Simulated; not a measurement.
**C4H10O2: a spread of methods and bases**

How do the results and run time of C4H10O2 respond when the settings are drawn wide?

Program: an electronic-structure code, Gaussian basis. Level of theory: the settings change from run to run. These are calculated values, not measurements.

**1. The relaxed structure**

The structure was relaxed beforehand with PBE0-D4 in a triple-zeta def2 set.

SMILES `CC(O)CCO`, 16 atoms, charge 0, spin multiplicity 1.

Atoms are counted from 1 here; the program's logs count them from 0.

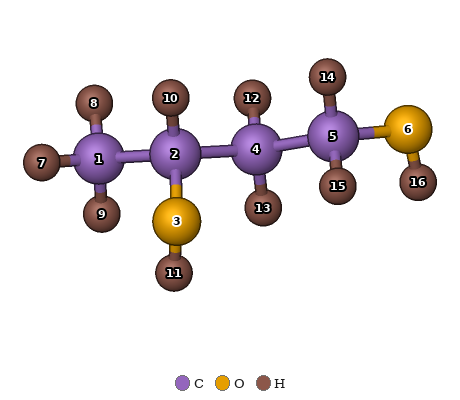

The structure; carbon purple, oxygen amber, hydrogen brown; atoms are numbered from 1 in the order of the file.

**2. PBE-QIDH/cc-pVTZ**

Options: multiplicity 3, atoms shaken by 0.08 Å, the search for lower states set to light.

Contents of in.yaml:

```yaml
crystal:
  periodic: [false, false, false]
  atoms:
    - {symbol: C, position_ang: [-0.500353, -0.556743, 1.923228]}
    - {symbol: C, position_ang: [0.080946, -0.750176, 0.598405]}
    - {symbol: O, position_ang: [-0.578511, -1.804132, -0.151858]}
    - {symbol: C, position_ang: [0.048016, 0.653708, -0.243999]}
    - {symbol: C, position_ang: [0.784640, 0.463925, -1.467708]}
    - {symbol: O, position_ang: [0.705288, 1.783464, -2.264887]}
    - {symbol: H, position_ang: [-0.464189, -1.693299, 2.476720]}
    - {symbol: H, position_ang: [0.184468, 0.029980, 2.503436]}
    - {symbol: H, position_ang: [-1.272082, -0.223590, 2.051680]}
    - {symbol: H, position_ang: [0.982728, -1.080281, 0.537781]}
    - {symbol: H, position_ang: [-1.528649, -1.516904, -0.102236]}
    - {symbol: H, position_ang: [0.474636, 1.492683, 0.327044]}
    - {symbol: H, position_ang: [-0.857838, 0.921939, -0.183146]}
    - {symbol: H, position_ang: [1.795010, 0.153907, -1.528972]}
    - {symbol: H, position_ang: [0.261561, -0.113283, -2.086255]}
    - {symbol: H, position_ang: [-0.260866, 1.993570, -2.426254]}
basis:
  gaussian: {orbitals: cc-pVTZ}
magnetization: {spin_polarized: true, initial_magnetization: 2}
hamiltonian: {xc: {name: PBE-QIDH}}
scf: {lower_state_search: light}
```

Launch:

```
$ dft run in.yaml --threads 2 --pin off --events-out ev --progress --plain --max-ram 22528MiB --backend cuda --devices 0, --max-vram 18GiB
```

Log:

```text
Functional definition: PBE-QIDH
  name "PBE-QIDH"
  cite "Brémond, Sancho-García, Pérez-Jiménez & Adamo, J. Chem. Phys. 141, 031101 (2014) doi:10.1063/1.4890314"
  cite "Perdew, Burke & Ernzerhof, Phys. Rev. Lett. 77, 3865 (1996) doi:10.1103/PhysRevLett.77.3865"
  parameter a = 3^(-1/3)
  parameter c = 1/3
  exchange = (1 - a)*pbe_x + a*exact_x
  correlation = (1 - c)*pbe_c + c*(mp2_os + mp2_ss)
1817 factors; integrals over basis functions are off by at most 8.8e-4 eV
mean field evaluation 1: about -8366.5298 eV, gradient 3.7e1 eV
mean field evaluation 2: about -8366.7802 eV, gradient 3.7e1 eV
mean field evaluation 4: about -8373.5823 eV, gradient 6.4e0 eV
mean field evaluation 8: about -8375.0734 eV, gradient 1.4e0 eV
mean field evaluation 16: about -8375.1924 eV, gradient 1.6e-1 eV
mean field evaluation 32: about -8375.1936 eV, gradient 1.0e-4 eV
mean field -8375.19363717 eV, -307.7826892558 hartree, gradient 4.6e-6 eV, S^2 2.006328; 1 other end points of the search recorded, 0 dependent functions left out
6 core orbitals not correlated: weight in the atoms' cores, before any rotation towards them, 1.000 or more for the frozen orbitals, at most 0.000 for the correlated occupied ones
reference -8375.19365089 eV, -307.7826897601 hartree; 20, 18 occupied and 294, 296 virtual orbitals, 1817 factors
second order -35.08970952 eV of doubles, -0.00000000 eV of singles
Total energy: -8386.89022073 eV, -308.2125307735 hartree
```

It took 4.9 s on 1 × H100 (card shared with other runs) with 2 threads of AMD EPYC 7R13, shared host; peak host memory 1.5 GiB.

⟨S²⟩ 2.006.

**3. LC-wPBE/def2-SVPD**

Contents of in.yaml:

```yaml
crystal:
  periodic: [false, false, false]
  atoms:
    - {symbol: C, position_ang: [-0.418941, -0.580804, 1.978818]}
    - {symbol: C, position_ang: [0.094698, -0.718406, 0.559396]}
    - {symbol: O, position_ang: [-0.622202, -1.717576, -0.150378]}
    - {symbol: C, position_ang: [0.086828, 0.608093, -0.185420]}
    - {symbol: C, position_ang: [0.721710, 0.524976, -1.560227]}
    - {symbol: O, position_ang: [0.747374, 1.771487, -2.226741]}
    - {symbol: H, position_ang: [-0.412201, -1.549464, 2.481545]}
    - {symbol: H, position_ang: [0.194717, 0.115057, 2.555514]}
    - {symbol: H, position_ang: [-1.445730, -0.198630, 1.981342]}
    - {symbol: H, position_ang: [1.122933, -1.096506, 0.588877]}
    - {symbol: H, position_ang: [-1.556649, -1.491536, -0.116270]}
    - {symbol: H, position_ang: [0.615250, 1.364546, 0.403778]}
    - {symbol: H, position_ang: [-0.953464, 0.953203, -0.277901]}
    - {symbol: H, position_ang: [1.767448, 0.219916, -1.464523]}
    - {symbol: H, position_ang: [0.216421, -0.239951, -2.161218]}
    - {symbol: H, position_ang: [-0.158179, 2.035578, -2.406602]}
basis:
  gaussian: {orbitals: def2-SVPD}
hamiltonian: {xc: {name: LC-wPBE}}
output: {forces: true}
```

Launch:

```
$ dft run in.yaml --threads 2 --pin off --events-out ev --progress --plain --max-ram 22528MiB --backend cpu
```

Log:

```text
Functional definition: LC-wPBE
  name "LC-wPBE"
  cite "Vydrov & Scuseria, J. Chem. Phys. 125, 234109 (2006) doi:10.1063/1.2409292"
  cite "Heyd & Scuseria, J. Chem. Phys. 120, 7274 (2004) doi:10.1063/1.1668634"
  cite "Ernzerhof & Perdew, J. Chem. Phys. 109, 3313 (1998) doi:10.1063/1.476928"
  cite "Perdew, Burke & Ernzerhof, Phys. Rev. Lett. 77, 3865 (1996) doi:10.1103/PhysRevLett.77.3865"
  parent pbe
  parameter omega = 0.4/bohr
  exchange = pbe_x_sr(omega) + exact_x_lr(omega)
  correlation = pbe_c
1686 factors; their error is unknown
835 factors; integrals over basis functions are off by at most 1.0e-5 eV
mean field evaluation 1: about -8389.0304 eV, gradient 5.6e1 eV
mean field evaluation 2: about -8390.6129 eV, gradient 5.2e1 eV
mean field evaluation 4: about -8395.0989 eV, gradient 1.9e0 eV
mean field evaluation 8: about -8395.1106 eV, gradient 7.8e-2 eV
mean field evaluation 16: about -8395.0068 eV, gradient 2.3e-4 eV
mean field -8395.00681565 eV, -308.5108101351 hartree, gradient 4.6e-5 eV, S^2 0.000000; 0 other end points of the search recorded, 0 dependent functions left out
the calculation of the forces begins
reference -8395.00681566 eV, -308.5108101354 hartree; 25, 25 occupied and 181, 181 virtual orbitals, 1686 factors
Total energy: -8395.00681566 eV, -308.5108101354 hartree
Atom 0 at    -0.418941    -0.580804     1.978818 Å, force    -0.017516    -0.028592    -0.079923 eV/Å
Atom 1 at     0.094698    -0.718406     0.559396 Å, force    -0.005535    -0.067940    -0.041702 eV/Å
Atom 2 at    -0.622202    -1.717576    -0.150378 Å, force    -0.020404     0.164752     0.074907 eV/Å
Atom 3 at     0.086828     0.608093    -0.185420 Å, force    -0.008264    -0.067502    -0.077178 eV/Å
Atom 4 at     0.721710     0.524976    -1.560227 Å, force     0.065015     0.159203     0.023985 eV/Å
Atom 5 at     0.747374     1.771487    -2.226741 Å, force    -0.119106    -0.125598     0.074257 eV/Å
Atom 6 at    -0.412201    -1.549464     2.481545 Å, force     0.010300    -0.153273     0.069214 eV/Å
Atom 7 at     0.194717     0.115057     2.555514 Å, force     0.109022     0.112314     0.074094 eV/Å
Atom 8 at    -1.445730    -0.198630     1.981342 Å, force    -0.149695     0.057248     0.002558 eV/Å
Atom 9 at     1.122933    -1.096506     0.588877 Å, force     0.147719    -0.048904     0.012755 eV/Å
Atom 10 at    -1.556649    -1.491536    -0.116270 Å, force    -0.049903    -0.083572    -0.051337 eV/Å
Atom 11 at     0.615250     1.364546     0.403778 Å, force     0.079375     0.097644     0.088938 eV/Å
Atom 12 at    -0.953464     0.953203    -0.277901 Å, force    -0.130480     0.049414    -0.010052 eV/Å
Atom 13 at     1.767448     0.219916    -1.464523 Å, force     0.155847    -0.070804     0.021884 eV/Å
Atom 14 at     0.216421    -0.239951    -2.161218 Å, force    -0.070073    -0.090651    -0.116682 eV/Å
Atom 15 at    -0.158179     2.035578    -2.406602 Å, force     0.003699     0.096261    -0.065719 eV/Å
Dipole moment:    -0.408852     0.084958     0.310736 e Å
```

Wall time 6 s (2 threads of AMD EPYC 7R13, shared host).

Largest force 0.188 eV/Å, dipole 2.50 D.

**4. PBEsol/cc-pVTZ-DK**

Set apart from the defaults: atoms shaken by 0.15 Å, finite nuclei, D4 dispersion, the search for lower states set to light.

Contents of in.yaml:

```yaml
crystal:
  periodic: [false, false, false]
  atoms:
    - {symbol: C, position_ang: [-0.484805, -0.671078, 2.019288]}
    - {symbol: C, position_ang: [-0.180494, -0.793104, 0.722328]}
    - {symbol: O, position_ang: [-0.746887, -1.709261, -0.267418]}
    - {symbol: C, position_ang: [0.150546, 0.654632, -0.292650]}
    - {symbol: C, position_ang: [0.575816, 0.533087, -1.384457]}
    - {symbol: O, position_ang: [0.562763, 1.731337, -2.002415]}
    - {symbol: H, position_ang: [-0.599846, -1.447482, 2.482861]}
    - {symbol: H, position_ang: [0.104560, 0.104835, 2.443427]}
    - {symbol: H, position_ang: [-1.479715, -0.174565, 1.749025]}
    - {symbol: H, position_ang: [1.073188, -1.195723, 0.508293]}
    - {symbol: H, position_ang: [-1.343789, -1.480715, -0.012549]}
    - {symbol: H, position_ang: [0.415318, 1.451071, 0.540491]}
    - {symbol: H, position_ang: [-1.010492, 1.028235, -0.151572]}
    - {symbol: H, position_ang: [1.669305, 0.188693, -1.585546]}
    - {symbol: H, position_ang: [0.175884, -0.039132, -2.434628]}
    - {symbol: H, position_ang: [0.036259, 2.045061, -2.189638]}
basis:
  gaussian: {orbitals: cc-pVTZ-DK, nuclear_model: gaussian}
hamiltonian: {xc: {name: PBEsol}, dispersion: d4}
scf: {lower_state_search: light}
output: {forces: true}
```

Launch:

```
$ dft run in.yaml --threads 2 --pin off --events-out ev --progress --plain --max-ram 22528MiB --backend cuda --devices 0, --max-vram 18GiB
```

Log:

```text
Functional definition: PBEsol
  name "PBEsol"
  cite "Perdew et al., Phys. Rev. Lett. 100, 136406 (2008) doi:10.1103/PhysRevLett.100.136406"
  cite "Perdew, Burke & Ernzerhof, Phys. Rev. Lett. 77, 3865 (1996) doi:10.1103/PhysRevLett.77.3865"
  parent pbesol
  exchange = pbesol_x
  correlation = pbesol_c
1594 factors; their error is unknown
mean field evaluation 1: about -8324.2455 eV, gradient 1.2e2 eV
mean field evaluation 2: about -8218.3646 eV, gradient 2.2e2 eV
mean field evaluation 4: about -8349.6090 eV, gradient 2.1e1 eV
mean field evaluation 8: about -8350.6739 eV, gradient 3.1e-1 eV
mean field evaluation 16: about -8350.6390 eV, gradient 1.7e-3 eV
mean field -8350.63903090 eV, -306.8803241190 hartree, gradient 3.6e-5 eV, S^2 0.000000; 0 other end points of the search recorded, 0 dependent functions left out
the calculation of the forces begins
reference -8350.63907330 eV, -306.8803256774 hartree; 25, 25 occupied and 295, 295 virtual orbitals, 1594 factors
Total energy: -8350.73821996 eV, -306.8839692498 hartree
Relativity: scalar
Atom 0 at    -0.484805    -0.671078     2.019288 Å, force    -3.369195     9.381334    -2.377662 eV/Å
Atom 1 at    -0.180494    -0.793104     0.722328 Å, force    12.230287    -0.897132   -10.997704 eV/Å
Atom 2 at    -0.746887    -1.709261    -0.267418 Å, force    34.568318   -11.724009   -11.432540 eV/Å
Atom 3 at     0.150546     0.654632    -0.292650 Å, force   -12.642555     0.621542    24.608202 eV/Å
Atom 4 at     0.575816     0.533087    -1.384457 Å, force     8.311414    -3.908314   -21.915856 eV/Å
Atom 5 at     0.562763     1.731337    -2.002415 Å, force    50.414128   -23.380376    15.046224 eV/Å
Atom 6 at    -0.599846    -1.447482     2.482861 Å, force    -1.208684    -8.719326     5.642242 eV/Å
Atom 7 at     0.104560     0.104835     2.443427 Å, force     0.719593     0.630265     0.811528 eV/Å
Atom 8 at    -1.479715    -0.174565     1.749025 Å, force    -0.375383    -0.057112     1.896877 eV/Å
Atom 9 at     1.073188    -1.195723     0.508293 Å, force    -2.633225     0.802520     1.233364 eV/Å
Atom 10 at    -1.343789    -1.480715    -0.012549 Å, force   -38.143594    11.671082    12.860100 eV/Å
Atom 11 at     0.415318     1.451071     0.540491 Å, force     1.045270    -1.167847    -1.780912 eV/Å
Atom 12 at    -1.010492     1.028235    -0.151572 Å, force     1.459936    -0.550039    -1.191585 eV/Å
Atom 13 at     1.669305     0.188693    -1.585546 Å, force    -0.921793     0.084912     1.101584 eV/Å
Atom 14 at     0.175884    -0.039132    -2.434628 Å, force    -0.282442    -0.617863     3.250442 eV/Å
Atom 15 at     0.036259     2.045061    -2.189638 Å, force   -49.172076    27.830363   -16.754304 eV/Å
Dipole moment:    -0.342555     0.136510     0.411973 e Å
```

Run time: 2.3 s. Hardware: 1 × H100 (card shared with other runs) with 2 threads of AMD EPYC 7R13, shared host; peak host memory 0.87 GiB.

Largest force 58.933 eV/Å, dipole 2.66 D.

**5. B97/6-31++G****

Options: density fitting with cc-pVTZ-jkfit.

Contents of in.yaml:

```yaml
crystal:
  periodic: [false, false, false]
  atoms:
    - {symbol: C, position_ang: [-0.418941, -0.580804, 1.978818]}
    - {symbol: C, position_ang: [0.094698, -0.718406, 0.559396]}
    - {symbol: O, position_ang: [-0.622202, -1.717576, -0.150378]}
    - {symbol: C, position_ang: [0.086828, 0.608093, -0.185420]}
    - {symbol: C, position_ang: [0.721710, 0.524976, -1.560227]}
    - {symbol: O, position_ang: [0.747374, 1.771487, -2.226741]}
    - {symbol: H, position_ang: [-0.412201, -1.549464, 2.481545]}
    - {symbol: H, position_ang: [0.194717, 0.115057, 2.555514]}
    - {symbol: H, position_ang: [-1.445730, -0.198630, 1.981342]}
    - {symbol: H, position_ang: [1.122933, -1.096506, 0.588877]}
    - {symbol: H, position_ang: [-1.556649, -1.491536, -0.116270]}
    - {symbol: H, position_ang: [0.615250, 1.364546, 0.403778]}
    - {symbol: H, position_ang: [-0.953464, 0.953203, -0.277901]}
    - {symbol: H, position_ang: [1.767448, 0.219916, -1.464523]}
    - {symbol: H, position_ang: [0.216421, -0.239951, -2.161218]}
    - {symbol: H, position_ang: [-0.158179, 2.035578, -2.406602]}
basis:
  gaussian: {orbitals: "6-31++G**", fitting: {mean_field: cc-pVTZ-jkfit}}
hamiltonian: {xc: {name: B97}}
```

Launch:

```
$ dft run in.yaml --threads 2 --pin off --events-out ev --progress --plain --max-ram 22528MiB --backend cpu
```

Log:

```text
Functional definition: B97
  name "B97"
  cite "Becke, J. Chem. Phys. 107, 8554 (1997) doi:10.1063/1.475007"
  parameter cx = 0.1943
  parameter cx0 = 0.8094
  parameter cx1 = 0.5073
  parameter cx2 = 0.7481
  parameter css0 = 0.1737
  parameter css1 = 2.3487
  parameter css2 = -2.4868
  parameter cos0 = 0.9454
  parameter cos1 = 0.7471
  parameter cos2 = -4.5961
  exchange = spin_sum(e_x_unif_s*poly(b97_u_x, cx0, cx1, cx2)) + cx*exact_x
  correlation = spin_sum(e_c_pw_same_spin*poly(b97_u_same, css0, css1, css2))
      + integral(e_c_pw_opposite_spin*poly(b97_u_opposite, cos0, cos1, cos2))
774 factors; integrals over basis functions are off by at most 1.1e-1 eV
mean field evaluation 1: about -8388.0027 eV, gradient 8.2e1 eV
mean field evaluation 2: about -8375.5933 eV, gradient 1.1e2 eV
mean field evaluation 4: about -8402.8123 eV, gradient 6.4e0 eV
mean field evaluation 8: about -8402.8917 eV, gradient 1.1e-1 eV
mean field evaluation 16: about -8402.8917 eV, gradient 5.1e-5 eV
mean field -8402.89169522 eV, -308.8005741147 hartree, gradient 5.1e-5 eV, S^2 0.000000; 0 other end points of the search recorded, 0 dependent functions left out
reference -8402.89176122 eV, -308.8005765402 hartree; 25, 25 occupied and 149, 149 virtual orbitals, 774 factors
Total energy: -8402.89176122 eV, -308.8005765402 hartree
```

Run time: 7 s. Hardware: 2 threads of AMD EPYC 7R13, shared host.

**6. B3LYP/6-31G**

Options: D4 dispersion.

in.yaml, as its differences from that of step 5:

```diff
@@ -20,3 +20,4 @@
 basis:
-  gaussian: {orbitals: "6-31++G**", fitting: {mean_field: cc-pVTZ-jkfit}}
-hamiltonian: {xc: {name: B97}}
+  gaussian: {orbitals: 6-31G}
+hamiltonian: {xc: {name: B3LYP}, dispersion: d4}
+output: {forces: true}
```

Launched as before.

Log:

```text
Functional definition: B3LYP
  name "B3LYP"
  cite "Stephens, Devlin, Chabalowski & Frisch, J. Phys. Chem. 98, 11623 (1994) doi:10.1021/j100096a001"
  cite "Becke, Phys. Rev. A 38, 3098 (1988) doi:10.1103/PhysRevA.38.3098"
  cite "Lee, Yang & Parr, Phys. Rev. B 37, 785 (1988) doi:10.1103/PhysRevB.37.785"
  cite "Vosko, Wilk & Nusair, Can. J. Phys. 58, 1200 (1980) doi:10.1139/p80-159"
  parameter a0 = 0.2
  parameter ax = 0.72
  parameter ac = 0.81
  exchange = (1 - a0 - ax)*slater_x + ax*b88_x + a0*exact_x
  correlation = (1 - ac)*vwn_rpa_c + ac*lyp_c
978 factors; integrals over basis functions are off by at most 2.7e-4 eV
mean field evaluation 1: about -8392.5899 eV, gradient 6.7e1 eV
mean field evaluation 2: about -8387.9106 eV, gradient 8.4e1 eV
mean field evaluation 4: about -8401.9913 eV, gradient 2.4e0 eV
mean field evaluation 8: about -8402.3030 eV, gradient 2.2e-1 eV
mean field evaluation 16: about -8402.3031 eV, gradient 8.2e-5 eV
mean field -8402.30312459 eV, -308.7789445431 hartree, gradient 8.2e-5 eV, S^2 0.000000; 0 other end points of the search recorded, 0 dependent functions left out
the calculation of the forces begins
reference -8402.30333349 eV, -308.7789522200 hartree; 25, 25 occupied and 49, 49 virtual orbitals, 978 factors
Total energy: -8402.75507632 eV, -308.7955534629 hartree
Atom 0 at    -0.418941    -0.580804     1.978818 Å, force    -0.087850     0.001142     0.323327 eV/Å
Atom 1 at     0.094698    -0.718406     0.559396 Å, force     1.040795     0.558830     0.554082 eV/Å
Atom 2 at    -0.622202    -1.717576    -0.150378 Å, force     0.024238    -0.970973    -0.631719 eV/Å
Atom 3 at     0.086828     0.608093    -0.185420 Å, force    -0.072206     0.272073     0.112220 eV/Å
Atom 4 at     0.721710     0.524976    -1.560227 Å, force     0.350335    -1.180227     0.278679 eV/Å
Atom 5 at     0.747374     1.771487    -2.226741 Å, force     0.619910     0.853660    -0.390958 eV/Å
Atom 6 at    -0.412201    -1.549464     2.481545 Å, force    -0.005960    -0.089650     0.058616 eV/Å
Atom 7 at     0.194717     0.115057     2.555514 Å, force     0.043928     0.063113     0.071730 eV/Å
Atom 8 at    -1.445730    -0.198630     1.981342 Å, force    -0.126023     0.050215     0.022455 eV/Å
Atom 9 at     1.122933    -1.096506     0.588877 Å, force     0.043505    -0.015381    -0.003961 eV/Å
Atom 10 at    -1.556649    -1.491536    -0.116270 Å, force    -0.944253    -0.009702    -0.118605 eV/Å
Atom 11 at     0.615250     1.364546     0.403778 Å, force     0.036869     0.077331     0.039016 eV/Å
Atom 12 at    -0.953464     0.953203    -0.277901 Å, force    -0.141774     0.063994    -0.002265 eV/Å
Atom 13 at     1.767448     0.219916    -1.464523 Å, force     0.034714    -0.031441    -0.004876 eV/Å
Atom 14 at     0.216421    -0.239951    -2.161218 Å, force    -0.046379    -0.130064    -0.004742 eV/Å
Atom 15 at    -0.158179     2.035578    -2.406602 Å, force    -0.769849     0.487082    -0.302998 eV/Å
Dipole moment:    -0.493662     0.099049     0.320810 e Å
```

Run time: 2.3 s. Hardware: 2 threads of AMD EPYC 7R13, shared host.

Largest force 1.305 eV/Å, dipole 2.87 D.

**7. wPBEh/pcseg-2**

in.yaml, as its differences from that of step 6:

```diff
@@ -20,4 +20,4 @@
 basis:
-  gaussian: {orbitals: 6-31G}
-hamiltonian: {xc: {name: B3LYP}, dispersion: d4}
+  gaussian: {orbitals: pcseg-2}
+hamiltonian: {xc: {name: wPBEh}}
 output: {forces: true}
```

Launch:

```
$ dft run in.yaml --threads 2 --pin off --events-out ev --progress --plain --max-ram 22528MiB --backend cuda --devices 0, --max-vram 18GiB
```

Log:

```text
Functional definition: wPBEh
  name "wPBEh"
  cite "Heyd, Scuseria & Ernzerhof, J. Chem. Phys. 118, 8207 (2003) doi:10.1063/1.1564060"
  cite "Krukau, Vydrov, Izmaylov & Scuseria, J. Chem. Phys. 125, 224106 (2006) doi:10.1063/1.2404663"
  cite "Heyd & Scuseria, J. Chem. Phys. 120, 7274 (2004) doi:10.1063/1.1668634"
  cite "Ernzerhof & Perdew, J. Chem. Phys. 109, 3313 (1998) doi:10.1063/1.476928"
  cite "Perdew, Burke & Ernzerhof, Phys. Rev. Lett. 77, 3865 (1996) doi:10.1103/PhysRevLett.77.3865"
  parent pbe
  parameter a = 0.25
  parameter omega = 0.11/bohr
  exchange = wpbe_x - a*pbe_x_sr(omega) + a*exact_x_sr(omega)
  correlation = pbe_c
1468 factors; their error is unknown
124 factors; integrals over basis functions are off by at most 3.0e-7 eV
mean field evaluation 1: about -8385.8416 eV, gradient 8.1e1 eV
mean field evaluation 2: about -8374.8126 eV, gradient 1.1e2 eV
mean field evaluation 4: about -8399.6052 eV, gradient 6.2e0 eV
mean field evaluation 8: about -8399.6889 eV, gradient 5.9e-1 eV
mean field evaluation 16: about -8399.6894 eV, gradient 4.7e-5 eV
mean field -8399.68935542 eV, -308.6828902977 hartree, gradient 4.7e-5 eV, S^2 0.000000; 0 other end points of the search recorded, 0 dependent functions left out
the calculation of the forces begins
reference -8399.68941112 eV, -308.6828923449 hartree; 25, 25 occupied and 295, 295 virtual orbitals, 1468 factors
Total energy: -8399.68941112 eV, -308.6828923449 hartree
Atom 0 at    -0.418941    -0.580804     1.978818 Å, force    -0.015201     0.000846     0.052918 eV/Å
Atom 1 at     0.094698    -0.718406     0.559396 Å, force     0.080639    -0.007647     0.028406 eV/Å
Atom 2 at    -0.622202    -1.717576    -0.150378 Å, force    -0.162970     0.019323    -0.002072 eV/Å
Atom 3 at     0.086828     0.608093    -0.185420 Å, force    -0.013732     0.045115     0.015720 eV/Å
Atom 4 at     0.721710     0.524976    -1.560227 Å, force     0.044933    -0.073305    -0.009164 eV/Å
Atom 5 at     0.747374     1.771487    -2.226741 Å, force    -0.149565     0.054742    -0.047111 eV/Å
Atom 6 at    -0.412201    -1.549464     2.481545 Å, force    -0.002965     0.039480    -0.012678 eV/Å
Atom 7 at     0.194717     0.115057     2.555514 Å, force    -0.023400    -0.025332    -0.019867 eV/Å
Atom 8 at    -1.445730    -0.198630     1.981342 Å, force     0.036619    -0.016974     0.004497 eV/Å
Atom 9 at     1.122933    -1.096506     0.588877 Å, force    -0.042322     0.016241    -0.000607 eV/Å
Atom 10 at    -1.556649    -1.491536    -0.116270 Å, force     0.115272    -0.055857    -0.016169 eV/Å
Atom 11 at     0.615250     1.364546     0.403778 Å, force    -0.021132    -0.029317    -0.018137 eV/Å
Atom 12 at    -0.953464     0.953203    -0.277901 Å, force     0.036889    -0.008425     0.003828 eV/Å
Atom 13 at     1.767448     0.219916    -1.464523 Å, force    -0.044614     0.009200    -0.006241 eV/Å
Atom 14 at     0.216421    -0.239951    -2.161218 Å, force     0.031118     0.043240     0.018315 eV/Å
Atom 15 at    -0.158179     2.035578    -2.406602 Å, force     0.130432    -0.011330     0.008362 eV/Å
Dipole moment:    -0.399410     0.083005     0.280664 e Å
```

It took 2.6 s on 1 × H100 (card shared with other runs) with 2 threads of AMD EPYC 7R13, shared host; peak host memory 0.91 GiB.

Largest force 0.166 eV/Å, dipole 2.38 D.

(Part 1 of 2 ends here.)
